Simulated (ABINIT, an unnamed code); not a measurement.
# CaC2 (C2/c): bands and cutoff in G0W0 with ABINIT

Wanted: a converged G0W0 gap of CaC2 (C2/c), or an estimate of the limit.

Main program and level: ABINIT 10.8.3; PBEsol and many-body steps on it, plane waves.

### Step 1. Starting point

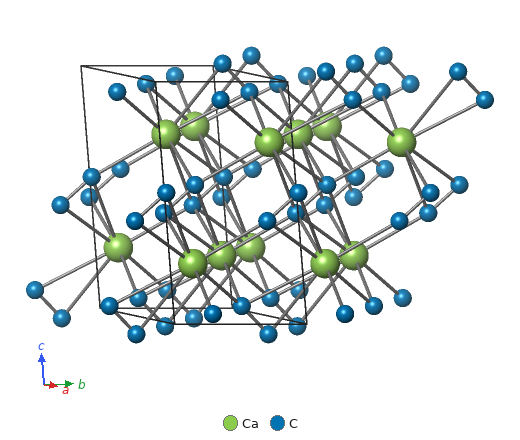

Start, viewed slightly off an axis; calcium green, carbon blue. 1×2×1 cells are drawn. This picture shows the conventional cell, with its axes. Some periodic images of atoms are drawn too.

The cell and positions are those that the Materials Project relaxed with its own functionals (PBE, PBE+U or r2SCAN), kept fixed.

### Step 2. Empty states on the mesh, 4×4×2 mesh, 336 bands

This step: ABINIT 10.8.3; DFT, PBEsol, plane waves, norm-conserving pseudopotentials.

The sums over transitions need many empty states on a uniform mesh; this step solves for them.

Contents of run.abi:

```
acell 3*1.0 Angstrom
rprim 
  3.297827767800 -2.081286146600 0.000000000000
  3.297827767800 2.081286146600 0.000000000000
  -2.197991370000 0.000000000000 7.049379776000
ntypat 2
znucl 20 6
natom 6
typat 1 1 2 2 2 2
xred 
  0.174515950000 0.825484050000 0.750000000000
  0.825484050000 0.174515950000 0.250000000000
  0.420705100000 0.139672800000 0.560116910000
  0.860327200000 0.579294900000 0.939883090000
  0.139672800000 0.420705100000 0.060116910000
  0.579294900000 0.860327200000 0.439883090000
pp_dirpath "pseudos"
pseudos "Ca.upf, C.upf"
ecut 37
ngkpt 4 4 2
nshiftk 1
shiftk 0 0 0
kptopt 1
chksymbreak 0
iscf -2
irdden 1
istwfk *1
nband 336
nbdbuf 30
tolwfr 1e-09
nstep 60
prtvol 0
indata_prefix "in"
outdata_prefix "out"
tmpdata_prefix "tmp"
```

Command:

```sh
> OMP_NUM_THREADS=1 mpirun -n 8 abinit run.abi > log
```

Numbers of over 12 decimals in the logs are rounded to 6 here.

Log:

```text
.Version 10.8.3 of ABINIT. v10.8.2 released Aug 2026.

 Symmetries : space group C2/c (# 15); Bravais mC (1-face-center monocl.)
[... echo of the input left out ...]
== DATASET  1 ==================================================================
-   mpi_nproc: 8, omp_nthreads: 1 (-1 if OMP is not activated)

--- !DatasetInfo
iteration_state: {dtset: 1, }
dimensions: {natom: 6, nkpt: 14, mband: 336, nsppol: 1, nspinor: 1, nspden: 1, mpw: 7050, }
cutoff_energies: {ecut:  37.0, pawecutdg:  -1.0, }
[...]
4.28083    4.28469    4.29369    4.29965    4.33664    4.33834    4.35297    4.35911
   4.37477    4.39440    4.39649    4.40541    4.42869    4.44793    4.46456    4.47558
 prteigrs : prtvol=0 or 1, do not print more k-points.

== END DATASET(S) ==============================================================
================================================================================

 -outvars: echo values of variables after computation  --------
            nband         336
             nkpt          14
          spgroup          15
 [... the other variables as echoed above ...]

 Calculation completed.
```

Elapsed: 3.6 min, on 8 MPI ranks of Intel Xeon 6975P-C (Granite Rapids), shared host; peak memory 1.2 GiB.

Numbers from this step:

- gap: 1.892 eV
- k of the valence top: -0.25, 0.25, 0
- k of the conduction bottom: 0.5, 0.5, 0
- least direct gap: 2.592 eV
- k points computed: 14
- lowest point of the top converged band, above the valence top: 108.7008 eV

On this mesh the gap is 1.892 eV.

The density comes from a self-consistent run that is not shown.

### Step 3. Screening, 4×4×2 mesh, 54 bands, screening to 76.2 eV

The RPA dielectric matrix is built and inverted for each q.

This step: RPA screening on PBEsol, plane waves, norm-conserving pseudopotentials.

Changes to run.abi since step 2:

```diff
@@ -24,10 +24,11 @@
 chksymbreak 0
-iscf -2
-irdden 1
 istwfk *1
-nband 336
-nbdbuf 30
-tolwfr 1e-09
-nstep 60
-prtvol 0
+occopt 1
+irdwfk 1
+optdriver 3
+nband 54
+ecuteps 2.8
+inclvkb 2
+awtr 1
+symchi 1
 indata_prefix "in"
```

Log:

```text
.Version 10.8.3 of ABINIT. v10.8.2 released Aug 2026.

 Symmetries : space group C2/c (# 15); Bravais mC (1-face-center monocl.)
[... echo of the input left out ...]
== DATASET  1 ==================================================================
-   mpi_nproc: 8, omp_nthreads: 1 (-1 if OMP is not activated)

--- !DatasetInfo
iteration_state: {dtset: 1, }
dimensions: {natom: 6, nkpt: 14, mband: 54, nsppol: 1, nspinor: 1, nspden: 1, mpw: 7050, }
cutoff_energies: {ecut:  37.0, pawecutdg:  -1.0, }
electrons: {nelect:   3.60000000E+01, charge:   0.00000000E+00, occopt:   1.00000000E+00, tsmear:   1.00000000E-02, }

 SCREENING: Calculation of the susceptibility and dielectric matrices

 Based on a program developped by R.W. Godby, V. Olevano, G. Onida, and L. Reining.
 Incorporated in ABINIT by V. Olevano, G.-M. Rignanese, and M. Torrent.
.Using double precision arithmetic ; gwpc =  8

[... cell and pseudopotentials left out ...]
--------------------------------------------------------------------------------

 ==== K-mesh for the wavefunctions ====
 Number of points in the irreducible wedge :    14
[... list of points left out ...]
 Together with  4 symmetry operations and time-reversal symmetry
 yields    32 points in the full Brillouin Zone.

 ==== Q-mesh for the screening function ====
 Number of points in the irreducible wedge :    14
[... list of points left out ...]
 Together with  4 symmetry operations and time-reversal symmetry
 yields    32 points in the full Brillouin Zone.

 setmesh: FFT mesh size selected  =    25x   25x   48
          total number of points  =        30000

 vcoul_init : cutoff-mode = AUXILIARY_FUNCTION
 q-points for optical limit:   1
     1)      0.000010    0.000020    0.000030

- screening: taking advantage of time-reversal symmetry
- Maximum band index for partially occupied states nbvw = 18
- Remaining bands to be divided among processors   nbcw = 36
- Number of bands treated by each node ~4

 Number of electrons calculated from density =   36.0000; Expected =   36.0000
 average of density, n =  0.055127
 r_s =    1.6300
 omega_plasma =   22.6484 [eV]

 calculating chi0 at frequencies [eV] :
  1    0.000000E+00    0.000000E+00
  2    0.000000E+00    2.264844E+01

--------------------------------------------------------------------------------
  q-point number  1        q = ( 0.000000, 0.000000, 0.000000) [r.l.u.]
--------------------------------------------------------------------------------
[... chi0 elements left out ...]
 For q-point:  0.000010 0.000020 0.000030
  dielectric constant =   3.8336
  dielectric constant without local fields =   4.6081

  Average fulfillment of the sum rule on Im[epsilon] for q-point    1 :     44.72  [%]
[... wings left out ...]
  q-point number  2        q = ( 0.250000, 0.000000, 0.000000) [r.l.u.]
--------------------------------------------------------------------------------
[... chi0 elements left out ...]
  Average fulfillment of the sum rule on Im[epsilon] for q-point    2 :     55.31  [%]

 [... 12 further q-points ...]
```

The job ended after 17 s (8 MPI ranks; peak memory 2.1 GiB; 2.3 min of CPU time).

Numbers from this step:

| Property | Result |
| --- | --- |
| ε∞ with local fields, on this mesh, along the program's q direction | 3.834 |
| the same without local fields | 4.608 |
| plasma frequency | 22.65 eV |
| plane waves in the screening matrix | 141 |

Local fields lower ε∞ by 17 %. On a Γ-centred mesh this coarse the value itself is usually too large, while a short band sum pulls it down.

### Step 4. 54 bands, 76.2 eV

The self-energy is evaluated for the states that the input lists, and the levels follow from it, in one-shot runs by the linearised quasiparticle equation.

This step: G0W0 on PBEsol, plane waves, norm-conserving pseudopotentials.

Changes to run.abi since step 3:

```diff
@@ -27,8 +27,19 @@
 irdwfk 1
-optdriver 3
+optdriver 4
 nband 54
+gwcalctyp 0
+ecutsigx 37
+symsigma 1
+nkptgw 3
+kptgw 
+  -0.2500000000 0.2500000000 0.0000000000
+  0.5000000000 0.5000000000 0.0000000000
+  0.0000000000 0.0000000000 0.0000000000
+bdgw 
+  17 20
+  17 20
+  17 20
 ecuteps 2.8
-inclvkb 2
-awtr 1
-symchi 1
+irdscr 1
+ppmodel 1
 indata_prefix "in"
```

Log:

```text
.Version 10.8.3 of ABINIT. v10.8.2 released Aug 2026.

 Symmetries : space group C2/c (# 15); Bravais mC (1-face-center monocl.)
[... echo of the input left out ...]
== DATASET  1 ==================================================================
-   mpi_nproc: 8, omp_nthreads: 1 (-1 if OMP is not activated)

--- !DatasetInfo
iteration_state: {dtset: 1, }
dimensions: {natom: 6, nkpt: 14, mband: 54, nsppol: 1, nspinor: 1, nspden: 1, mpw: 7050, }
cutoff_energies: {ecut:  37.0, pawecutdg:  -1.0, }
electrons: {nelect:   3.60000000E+01, charge:   0.00000000E+00, occopt:   1.00000000E+00, tsmear:   1.00000000E-02, }

 SIGMA: Calculation of the GW corrections

 Based on a program developped by R.W. Godby, V. Olevano, G. Onida, and L. Reining.
 Incorporated in ABINIT by V. Olevano, G.-M. Rignanese, and M. Torrent.
.Using double precision arithmetic ; gwpc =  8

[... cell and pseudopotentials left out ...]
--------------------------------------------------------------------------------

 ==== K-mesh for the wavefunctions ====
 Number of points in the irreducible wedge :    14
[... list of points left out ...]
 Together with  4 symmetry operations and time-reversal symmetry
 yields    32 points in the full Brillouin Zone.

 ==== Q-mesh for screening function ====
 Number of points in the irreducible wedge :    14
[... list of points left out ...]
 Together with  4 symmetry operations and time-reversal symmetry
 yields    32 points in the full Brillouin Zone.

 vcoul_init : cutoff-mode = AUXILIARY_FUNCTION
 q-points for optical limit:   1
     1)      0.000010    0.000020    0.000030
 setmesh: FFT mesh size selected  =    45x   45x   80
          total number of points  =       162000

 Number of electrons calculated from density =   36.0000; Expected =   36.0000
 average of density, n =  0.055127
 r_s =    1.6300
 omega_plasma =   22.6484 [eV]

 === KS Band Gaps ===
  >>>> For spin  1
   Minimum direct gap =   2.5918 [eV], located at k-point      :   0.5000  0.5000  0.0000
   Fundamental gap    =   1.8920 [eV], Top of valence bands at :  -0.2500  0.2500  0.0000
                                       Bottom of conduction at :   0.5000  0.5000  0.0000
 SIGMA fundamental parameters:
 PLASMON POLE MODEL  1
 number of plane-waves for SigmaX                 7007
 number of plane-waves for SigmaC and W            141
 number of plane-waves for wavefunctions          7007
 number of bands                                    54
 number of independent spin polarizations            1
 number of spinorial components                      1
 number of k-points in IBZ                          14
 number of q-points in IBZ                          14
 number of symmetry operations                       4
 number of k-points in BZ                           32
 number of q-points in BZ                           32
 number of frequencies for dSigma/dE                 9
 frequency step for dSigma/dE [eV]                0.25
 number of omega for Sigma on real axis              0
 max omega for Sigma on real axis  [eV]           0.00
 zcut for avoiding poles [eV]                     0.10

 EPSILON^-1 parameters (SCR file):
 dimension of the eps^-1 matrix on file            141
 dimension of the eps^-1 matrix used               141
 number of plane-waves for wavefunctions          7007
 number of bands                                    54
 number of q-points in IBZ                          14
 number of frequencies                               2
 number of real frequencies                          1
 number of imag frequencies                          1

 matrix elements of self-energy operator (all in [eV])

 Perturbative Calculation

--- !SelfEnergy_ee
iteration_state: {dtset: 1, }
kpoint     : [  -0.250,    0.250,    0.000, ]
spin       : 1
KS_gap     :    4.182
QP_gap     :    6.367
Delta_QP_KS:    2.185
data: !SigmaeeData |
     Band     E0 <VxcDFT>   SigX SigC(E0)      Z dSigC/dE  Sig(E)    E-E0       E
       17   2.215 -14.219 -18.194   3.713   0.780  -0.282 -14.423  -0.204   2.011
       18   2.598 -14.613 -18.591   3.827   0.781  -0.281 -14.731  -0.118   2.480
       19   6.780 -12.227  -6.836  -2.852   0.814  -0.228 -10.159   2.067   8.847
       20   7.168 -12.344  -6.782  -3.000   0.813  -0.231 -10.263   2.082   9.250

--- !SelfEnergy_ee
iteration_state: {dtset: 1, }
kpoint     : [   0.500,    0.500,    0.000, ]
spin       : 1
KS_gap     :    2.592
QP_gap     :    4.574
Delta_QP_KS:    1.982
data: !SigmaeeData |
     Band     E0 <VxcDFT>   SigX SigC(E0)      Z dSigC/dE  Sig(E)    E-E0       E
       17   1.801 -14.042 -18.383   3.990   0.775  -0.291 -14.314  -0.272   1.529
       18   1.898 -13.829 -18.124   3.890   0.778  -0.285 -14.144  -0.315   1.583
[...]
--- !SelfEnergy_ee
iteration_state: {dtset: 1, }
kpoint     : [   0.000,    0.000,    0.000, ]
spin       : 1
KS_gap     :    3.505
QP_gap     :    5.730
Delta_QP_KS:    2.225
data: !SigmaeeData |
     Band     E0 <VxcDFT>   SigX SigC(E0)      Z dSigC/dE  Sig(E)    E-E0       E
[...]
18   2.194 -13.944 -16.710   2.486   0.789  -0.267 -14.165  -0.221   1.974
       19   5.699 -11.718  -6.543  -2.735   0.821  -0.217  -9.713   2.005   7.704
       20   6.553 -12.815  -7.266  -2.763   0.817  -0.224 -10.539   2.276   8.828

== END DATASET(S) ==============================================================
================================================================================

 -outvars: echo values of variables after computation  --------
           etotal      0.0000000000E+00
            nband          54
             nkpt          14
          spgroup          15
 [... the other variables as echoed above ...]

 Calculation completed.
```

Run time: 4.5 s. Hardware: 8 MPI ranks; peak memory 2 GiB; 34 s of CPU time.

This step gave:

| Property | Result |
| --- | --- |
| G0W0 gap on the points computed | 3.677 eV |
| starting gap on the mesh | 1.892 eV |
| k of the valence top | -0.25, 0.25, 0 |
| k of the conduction bottom | 0.5, 0.5, 0 |
| Z at the valence top | 0.781 |
| Z at the conduction bottom | 0.826 |
| least direct G0W0 gap on the computed points | 4.574 eV |

The gap on the mesh goes from 1.89 eV to 3.68 eV, a correction of +1.78 eV.

### Step 5. Screening, 4×4×2 mesh, 135 bands, screening to 141.5 eV

This step: RPA screening on PBEsol, plane waves, norm-conserving pseudopotentials.

Changes to run.abi since step 4:

```diff
@@ -27,19 +27,8 @@
 irdwfk 1
-optdriver 4
-nband 54
-gwcalctyp 0
-ecutsigx 37
-symsigma 1
-nkptgw 3
-kptgw 
-  -0.2500000000 0.2500000000 0.0000000000
-  0.5000000000 0.5000000000 0.0000000000
-  0.0000000000 0.0000000000 0.0000000000
-bdgw 
-  17 20
-  17 20
-  17 20
-ecuteps 2.8
-irdscr 1
-ppmodel 1
+optdriver 3
+nband 135
+ecuteps 5.2
+inclvkb 2
+awtr 1
+symchi 1
 indata_prefix "in"
```

Log:

```text
.Version 10.8.3 of ABINIT. v10.8.2 released Aug 2026.

 Symmetries : space group C2/c (# 15); Bravais mC (1-face-center monocl.)
[... echo of the input left out ...]
== DATASET  1 ==================================================================
-   mpi_nproc: 8, omp_nthreads: 1 (-1 if OMP is not activated)

--- !DatasetInfo
iteration_state: {dtset: 1, }
dimensions: {natom: 6, nkpt: 14, mband: 135, nsppol: 1, nspinor: 1, nspden: 1, mpw: 7050, }
cutoff_energies: {ecut:  37.0, pawecutdg:  -1.0, }
electrons: {nelect:   3.60000000E+01, charge:   0.00000000E+00, occopt:   1.00000000E+00, tsmear:   1.00000000E-02, }

 SCREENING: Calculation of the susceptibility and dielectric matrices

 Based on a program developped by R.W. Godby, V. Olevano, G. Onida, and L. Reining.
 Incorporated in ABINIT by V. Olevano, G.-M. Rignanese, and M. Torrent.
.Using double precision arithmetic ; gwpc =  8

[... cell and pseudopotentials left out ...]
--------------------------------------------------------------------------------

 ==== K-mesh for the wavefunctions ====
 Number of points in the irreducible wedge :    14
[... list of points left out ...]
 Together with  4 symmetry operations and time-reversal symmetry
 yields    32 points in the full Brillouin Zone.

 ==== Q-mesh for the screening function ====
 Number of points in the irreducible wedge :    14
[... list of points left out ...]
 Together with  4 symmetry operations and time-reversal symmetry
 yields    32 points in the full Brillouin Zone.

 setmesh: FFT mesh size selected  =    27x   27x   54
          total number of points  =        39366

 vcoul_init : cutoff-mode = AUXILIARY_FUNCTION
 q-points for optical limit:   1
     1)      0.000010    0.000020    0.000030

- screening: taking advantage of time-reversal symmetry
- Maximum band index for partially occupied states nbvw = 18
- Remaining bands to be divided among processors   nbcw = 117
- Number of bands treated by each node ~14

 Number of electrons calculated from density =   36.0000; Expected =   36.0000
 average of density, n =  0.055127
 r_s =    1.6300
 omega_plasma =   22.6484 [eV]

 calculating chi0 at frequencies [eV] :
  1    0.000000E+00    0.000000E+00
  2    0.000000E+00    2.264844E+01

--------------------------------------------------------------------------------
  q-point number  1        q = ( 0.000000, 0.000000, 0.000000) [r.l.u.]
--------------------------------------------------------------------------------
[... chi0 elements left out ...]
 For q-point:  0.000010 0.000020 0.000030
  dielectric constant =   3.8358
  dielectric constant without local fields =   4.6478

  Average fulfillment of the sum rule on Im[epsilon] for q-point    1 :     68.03  [%]
[... wings left out ...]
  q-point number  2        q = ( 0.250000, 0.000000, 0.000000) [r.l.u.]
--------------------------------------------------------------------------------
[... chi0 elements left out ...]
  Average fulfillment of the sum rule on Im[epsilon] for q-point    2 :     73.53  [%]

 [... 12 further q-points ...]
```

It took 73 s on 8 MPI ranks; peak memory 3.4 GiB; 9.7 min of CPU time.

Numbers from this step:

| Item | Value |
| --- | --- |
| ε∞ with local fields, on this mesh, along the program's q direction | 3.836 |
| the same without local fields | 4.648 |
| plasma frequency | 22.65 eV |
| plane waves in the screening matrix | 363 |

(Part 1 of 2 ends here.)

[Paths, hosts, dates, memory and timing lines, banners, echoed tables and standing remarks are left out of the program output.]

[Logs are printed without paths, hosts, clocks, repeated set-up lines and the standing remarks that a program may print on its own settings, such as how far it seeks lower states.]

[Runs of the session that timed out or met a known fault of the program may be left out.]

[Hosts, paths, dates, database ids (printed as entryN), source tags and the programs' standing remarks are cut or masked in the printed files.]

[G0W0 gaps are taken among the corrected bands and points alone; a level outside them can change the order at an edge.]

[Where the unnamed code stands beside ABINIT at settings called matched, ABINIT's density can come from a denser mesh and the files from another edition; pairs whose starting gaps differed by over 0.03 eV were left out, so agreement reads better than it is.]
